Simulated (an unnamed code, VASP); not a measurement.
## Hf2SiSe2 in two plane-wave programs

Aim: how closely do two programs agree when they are given the same cell, functional and k mesh? The structure shown is the end of the VASP relaxation below.

Method: plane waves, with VASP 6.6.1 beside it; single point at PBE, in the unnamed code.

## (1) The structure

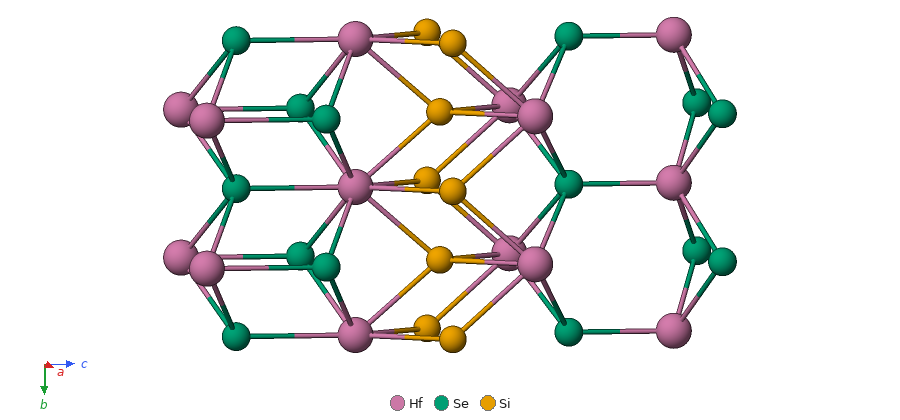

The starting structure, seen from the side, with the c axis across the page (hafnium pink, selenium teal, silicon orange). 1×2×1 cells are drawn. Some periodic images of atoms are drawn too.

The cell holds 10 atoms: 4 Hf, 4 Se and 2 Si. Its edges and angles: a = 3.630 Å, b = 3.630 Å, c = 27.330 Å, α = 90.0°, β = 90.0°, γ = 90.0°. It derives from HfSiSe. The (0 0 1) slab of HfSiSe, cut from the database cell (so at first; earlier steps may have moved the atoms). Vacuum lies along c.

Coordinates:

```xyz
10
Lattice="3.6300 0.0000 0.0000 0.0000 3.6300 0.0000 0.0000 0.0000 27.3302" Properties=species:S:1:pos:R:3
Hf    0.0000    1.8150    7.5000
Hf    1.8150    0.0000   11.5102
Hf    0.0000    1.8150   15.6521
Hf    1.8150    0.0000   19.4165
Se    1.8150    0.0000    8.5483
Se    0.0000    1.8150   10.4619
Se    1.8150    0.0000   16.8096
Se    0.0000    1.8150   20.3049
Si    0.0000    0.0000   13.6080
Si    1.8150    1.8150   13.6080
```

## (2) VASP: relaxation, PBE

This run makes the geometry at which the two programs are then compared.

Lines of VASP's logs that name or quote its potential files are left out.

INCAR reads:

```
SYSTEM = Hf2SiSe2
PREC = Normal
ENCUT = 300
EDIFF = 1E-05
NELM = 120
ISMEAR = 0
SIGMA = 0.05
LREAL = .FALSE.
ALGO = Fast
GGA = PE
NBANDS = 34
LORBIT = 11
LWAVE = .FALSE.
LCHARG = .FALSE.
KPAR = 2
IBRION = 1
NSW = 40
ISIF = 2
EDIFFG = -0.03
POTIM = 0.3
MAXMIX = 40
IDIPOL = 3
LDIPOL = .TRUE.
DIPOL = 0.5 0.5 0.5
```

POSCAR reads:

```
Hf2SiSe2
1.0
    3.6300000000      0.0000000000      0.0000000000
    0.0000000000      3.6300000000      0.0000000000
    0.0000000000      0.0000000000     27.3302400000
Hf Se Si
4 4 2
Selective dynamics
Direct
    0.0000000000      0.5000000000      0.2744213000  F F F
    0.5000000000      0.0000000000      0.4211540000  F F F
    0.0000000000      0.5000000000      0.5720283109  T T T
    0.5000000000      0.0000000000      0.7093515413  T T T
    0.5000000000      0.0000000000      0.3127788100  F F F
    0.0000000000      0.5000000000      0.3827964900  F F F
    0.5000000000      0.0000000000      0.6146407591  T T T
    0.0000000000      0.5000000000      0.7411538578  T T T
    0.0000000000      0.0000000000      0.4975907005  T T T
    0.5000000000      0.5000000000      0.4975907005  T T T
```

KPOINTS reads:

```
Automatic mesh
0
Gamma
4 4 1
0 0 0
```

PAW data sets: Hf, Se and Si (PBE family, release 64).

Launch:

```
> mpirun -np 2 vasp_std
```

Numbers of over 12 decimals in the logs are rounded to 6 here.

The program printed:

```text
[banner, memory and clock lines left out]
running    2 mpi-ranks, on    1 nodes
 distrk:  each k-point on    1 cores,    2 groups
 distr:  one band on    1 cores,    1 groups

 POSCAR found type information on POSCAR HfSeSi
 POSCAR found :  3 types and      10 ions
 LDA part: xc-table for (Slater+PW92), standard interpolation
 POSCAR, INCAR and KPOINTS ok, starting setup
 FFT: planning ... GRIDC
 FFT: planning ... GRID_SOFT
 FFT: planning ... GRID
 WAVECAR not read
 entering main loop
       N       E                     dE             d eps       ncg     rms          rms(c)
DAV:   1     0.187065776275E+03    0.18707E+03   -0.13158E+04   408   0.727E+02
DAV:   2    -0.531718144898E+02   -0.24024E+03   -0.22887E+03   570   0.166E+02
DAV:   3    -0.771307363623E+02   -0.23959E+02   -0.23176E+02   512   0.567E+01
DAV:   4    -0.781705693531E+02   -0.10398E+01   -0.10289E+01   600   0.118E+01
DAV:   5    -0.782012329528E+02   -0.30664E-01   -0.30626E-01   648   0.195E+00    0.237E+01
RMM:   6    -0.106777645485E+03   -0.28576E+02   -0.68249E+01   515   0.204E+01    0.149E+01
RMM:   7    -0.125165663543E+03   -0.18388E+02   -0.70433E+01   503   0.175E+01    0.173E+01
RMM:   8    -0.791884336104E+02    0.45977E+02   -0.15798E+01   414   0.992E+00    0.952E+00
RMM:   9    -0.821703092238E+02   -0.29819E+01   -0.84357E+00   425   0.705E+00    0.756E+00
RMM:  10    -0.755010514618E+02    0.66693E+01   -0.25575E+00   462   0.420E+00    0.532E+00
RMM:  11    -0.719785312428E+02    0.35225E+01   -0.14988E+00   426   0.288E+00    0.240E+00
RMM:  12    -0.718094796866E+02    0.16905E+00   -0.80314E-01   490   0.200E+00    0.193E+00
RMM:  13    -0.722194478922E+02   -0.40997E+00   -0.68868E-01   495   0.146E+00    0.358E+00
RMM:  14    -0.717288648514E+02    0.49058E+00   -0.89533E-02   426   0.772E-01    0.102E+00
[...]
RMM:  19    -0.716679605897E+02    0.74344E-02   -0.20461E-03   445   0.108E-01    0.376E-01
RMM:  20    -0.716635875368E+02    0.43731E-02   -0.22777E-03   435   0.113E-01    0.136E-01
RMM:  21    -0.716655212359E+02   -0.19337E-02   -0.71408E-04   421   0.700E-02    0.279E-01
RMM:  22    -0.716639105018E+02    0.16107E-02   -0.21730E-04   413   0.369E-02    0.156E-01
RMM:  23    -0.716633760242E+02    0.53448E-03   -0.32884E-04   402   0.376E-02    0.933E-02
RMM:  24    -0.716632666703E+02    0.10935E-03   -0.10164E-04   381   0.244E-02    0.675E-02
RMM:  25    -0.716631852818E+02    0.81389E-04   -0.53587E-05   350   0.188E-02    0.300E-02
RMM:  26    -0.716631948389E+02   -0.95571E-05   -0.49692E-05   332   0.175E-02
   1 F= -.71663195E+02 E0= -.71651223E+02  d E =-.716632E+02
[... from here on, the cycles between the ionic steps are left out ...]
   2 F= -.71664205E+02 E0= -.71652799E+02  d E =-.101030E-02
   3 F= -.71664869E+02 E0= -.71653436E+02  d E =-.664141E-03
   4 F= -.71664984E+02 E0= -.71653433E+02  d E =-.114660E-03
   5 F= -.71665186E+02 E0= -.71653667E+02  d E =-.202377E-03
   6 F= -.71665967E+02 E0= -.71654366E+02  d E =-.781024E-03
   7 F= -.71666477E+02 E0= -.71654881E+02  d E =-.509366E-03
   8 F= -.71666655E+02 E0= -.71655058E+02  d E =-.178528E-03
 BRION: g(F)=  0.768E-04 g(S)=  0.000E+00
 BRIONS problems: POTIM should be increased
 retain N=  1 mean eig=16.01
 eig:  16.007
 bond charge predicted
       N       E                     dE             d eps       ncg     rms          rms(c)
DAV:   1    -0.716657477664E+02    0.90264E-03   -0.62158E-01   412   0.238E+00    0.261E-01
RMM:   2    -0.716673915282E+02   -0.16438E-02   -0.18201E-02   412   0.427E-01    0.140E-01
RMM:   3    -0.716677394469E+02   -0.34792E-03   -0.23729E-03   434   0.164E-01    0.934E-02
RMM:   4    -0.716677631288E+02   -0.23682E-04   -0.57556E-04   419   0.724E-02    0.672E-02
RMM:   5    -0.716677608639E+02    0.22649E-05   -0.97220E-05   357   0.293E-02
   9 F= -.71667761E+02 E0= -.71656097E+02  d E =-.110563E-02
 BRION: g(F)=  0.444E-04 g(S)=  0.000E+00
 BRIONS problems: POTIM should be increased
 retain N=  1 mean eig=37.61
 eig:  37.609
 reached required accuracy - stopping structural energy minimisation
```

Parts of OUTCAR (step 2):

```text
ion  position               nearest neighbor table
   1  0.000  0.500  0.274-   5 2.77   5 2.77   5 2.77   5 2.77   6 2.96
   2  0.500  0.000  0.421-   9 2.77  10 2.77  10 2.77   9 2.77   6 2.77   6 2.77   6 2.77   6 2.77
                             5 2.96
   3  0.000  0.500  0.572-   9 2.73  10 2.73   9 2.73  10 2.73   7 2.82   7 2.82   7 2.82   7 2.82

  LATTYP: Found a simple tetragonal cell.
 ALAT       =     3.6300000000
 C/A-ratio  =     7.5289917355

 Subroutine GETGRP returns: Found  8 space group operations
 (whereof  4 operations were pure point group operations)

The static configuration has the point symmetry C_2v.
 The point group associated with its full space group is C_4v.

 Found      6 irreducible k-points:

   k-points           NKPTS =      6   k-points in BZ     NKDIM =      6   number of bands    NBANDS=     34

   dimension x,y,z NGX =    16 NGY =   16 NGZ =  120
   dimension x,y,z NGXF=    32 NGYF=   32 NGZF=  240

   ENCUT  =  300.0 eV  22.05 Ry    4.70 a.u.   5.13  5.13 38.60*2*pi/ulx,y,z

   NELECT =      48.0000    total number of electrons

 k-points in reciprocal lattice and weights: Automatic mesh
   0.00000000  0.00000000  0.00000000       0.062
   0.25000000  0.00000000  0.00000000       0.250
   0.50000000  0.00000000  0.00000000       0.125
   0.25000000  0.25000000  0.00000000       0.250
   0.50000000  0.25000000  0.00000000       0.250
   0.50000000  0.50000000  0.00000000       0.062

 dipolmoment           0.000000      0.000000     -0.034511 electrons x Angstroem

 average (electrostatic) potential at core
       1 -40.8215       2 -39.8963       3 -40.0064       4 -40.6841       5 -57.3115
       6 -57.1748       7 -57.5194       8 -57.2948       9 -87.2762      10 -87.2762

 E-fermi :   1.9566

 k-point     1 :       0.0000    0.0000    0.0000
  band No.  band energies     occupation
    ...
     21       0.1647      2.00000
     22       0.3208      2.00000
     23       0.3208      2.00000
     24       0.3984      2.00000
     25       1.8337      1.99949
     26       1.9978      0.24416
     27       2.6893      0.00000
     28       3.2623      0.00000
     29       3.3887      0.00000
     30       3.5059      0.00000
    ...

 k-point     2 :       0.2500    0.0000    0.0000
  band No.  band energies     occupation
    ...
     21       0.3595      2.00000
     22       0.7240      2.00000
     23       1.6307      2.00000
     24       1.8891      1.94384
     25       1.9369      1.42287
     26       2.3293      0.00000
     27       2.7955      0.00000
     28       2.9002      0.00000
     29       2.9636      0.00000
     30       3.0459      0.00000
    ...

 k-point     3 :       0.5000    0.0000    0.0000
  band No.  band energies     occupation
    ...
     21       1.0133      2.00000
     22       1.2761      2.00000
     23       1.3692      2.00000
     24       1.6136      2.00000
     25       1.9800      0.50729
     26       2.6741      0.00000
     27       2.8185      0.00000
     28       2.8546      0.00000
     29       3.0684      0.00000
     30       3.2180      0.00000
    ...

  Total       -5.3815917     -5.3815917      0.2861391      0.0000000      0.0000000      0.0000000
  in kB      -23.9422316    -23.9422316      1.2730081      0.0000000      0.0000000      0.0000000
  external PRESSURE =     -15.5371517 kB  Pullay stress =       0.0000000 kB

  energy-cutoff  :      300.00
  volume of cell :      360.13
      direct lattice vectors                 reciprocal lattice vectors
     3.630000000  0.000000000  0.000000000     0.275482094  0.000000000  0.000000000
     0.000000000  3.630000000  0.000000000     0.000000000  0.275482094  0.000000000
     0.000000000  0.000000000 27.330240000     0.000000000  0.000000000  0.036589507

 POSITION                                       TOTAL-FORCE (eV/Angst)
 -----------------------------------------------------------------------------------
      0.00000      1.81500      7.50000         0.000000      0.000000      0.610722
      1.81500      0.00000     11.51024         0.000000      0.000000      0.204669
      0.00000      1.81500     15.65215         0.000000      0.000000     -0.000377
      1.81500      0.00000     19.41653         0.000000      0.000000      0.029467
      1.81500      0.00000      8.54832         0.000000      0.000000     -0.788212
      0.00000      1.81500     10.46192         0.000000      0.000000     -0.089726
      1.81500      0.00000     16.80959         0.000000      0.000000      0.023853
      0.00000      1.81500     20.30490         0.000000      0.000000      0.009773
      0.00000      0.00000     13.60797         0.000000      0.000000     -0.000084
      1.81500      1.81500     13.60797         0.000000      0.000000     -0.000084
 -----------------------------------------------------------------------------------
    total drift:                                0.000000      0.000000     -0.016163

  FREE ENERGIE OF THE ION-ELECTRON SYSTEM (eV)
  ---------------------------------------------------
  free  energy   TOTEN  =       -71.6677608639 eV

  energy  without entropy=      -71.6444332193  energy(sigma->0) =      -71.65609704

 reached required accuracy - stopping structural energy minimisation

 vacuum level on the upper side and lower side of the slab         5.635         5.872

 total charge
# of ion       s       p       d       tot
------------------------------------------
    1        0.458   0.345   1.877   2.680
    2        0.440   0.524   2.161   3.125
    3        0.432   0.483   2.171   3.085
    4        0.444   0.422   2.024   2.890
    5        1.452   2.373   0.063   3.889
    6        1.451   2.407   0.050   3.908
    7        1.434   2.439   0.052   3.924
    8        1.438   2.428   0.043   3.909
    9        0.751   0.920   0.000   1.670
   10        0.751   0.920   0.000   1.670
--------------------------------------------------
tot          9.051  13.259   8.442  30.751

[... 3 further parts left out ...]
```

CONTCAR:

```
Hf2SiSe2
   1.00000000000000
     3.6299999999999999    0.0000000000000000    0.0000000000000000
     0.0000000000000000    3.6299999999999999    0.0000000000000000
     0.0000000000000000    0.0000000000000000   27.3302399999999999
  Hf              Se              Si
     4     4     2
Selective dynamics
Direct
     0.0000000000000000    0.5000000000000000    0.2744213000000002   F   F   F
     0.5000000000000000    0.0000000000000000    0.4211540000000014   F   F   F
     0.0000000000000000    0.5000000000000000    0.5727044058603463   T   T   T
     0.5000000000000000    0.0000000000000000    0.7104413025897981   T   T   T
     0.5000000000000000    0.0000000000000000    0.3127788099999975   F   F   F
     0.0000000000000000    0.5000000000000000    0.3827964899999969   F   F   F
     0.5000000000000000    0.0000000000000000    0.6150547035425182   T   T   T
     0.0000000000000000    0.5000000000000000    0.7429464182542549   T   T   T
     0.0000000000000000    0.0000000000000000    0.4979090690178991   T   T   T
     0.5000000000000000    0.5000000000000000    0.4979090690178991   T   T   T
```

(Continued in part 2 of 2.)

[Lines on the potential files, build, host, timing and source positions are cut from VASP's logs without a mark.]

[Logs are printed without paths, hosts, clocks, repeated set-up lines and the standing remarks that a program may print on its own settings, such as how far it seeks lower states.]

[Hosts, paths, dates, database ids (printed as entryN), source tags and the programs' standing remarks are cut or masked in the printed files.]
